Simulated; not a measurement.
# How the atoms sit in CsPbCl₃

CsPbCl₃ (space group Pm3̄m, No. 221); a = 5.520 Å. The picture shows the structure after relaxing cell and atoms with LDA.

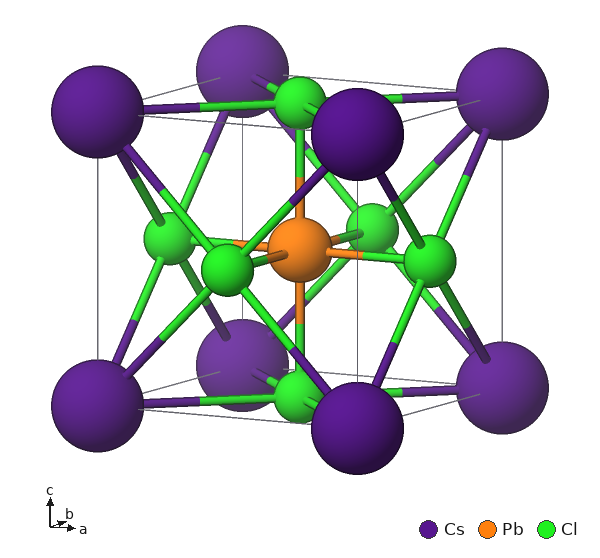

An atom on a face belongs half to this cell, one on an edge a quarter and one at a corner an eighth, since the neighbouring cells share it. That gives:

```
element        place  drawn  share of each  atoms
     Cs  at a corner      8            1/8      1
     Pb       inside      1              1      1
     Cl    on a face      6            1/2      3
```

So the cell holds 1 Cs, 1 Pb and 3 Cl, which is one formula unit of CsPbCl₃.

Its volume is 168.22 Å³ and the atoms in it weigh 446.46 u, so the density is 446.46 × 1.6605 / 168.22 = 4.41 g/cm³.

Measured cost: 3.1 s on 8 threads of Intel Xeon Platinum 8259CL at 2.50GHz (Skylake/Cascade Lake), shared host (cell relaxation, LDA, CsPbCl3, 5 atoms, k-mesh 6×6×6, cutoff 420 eV).
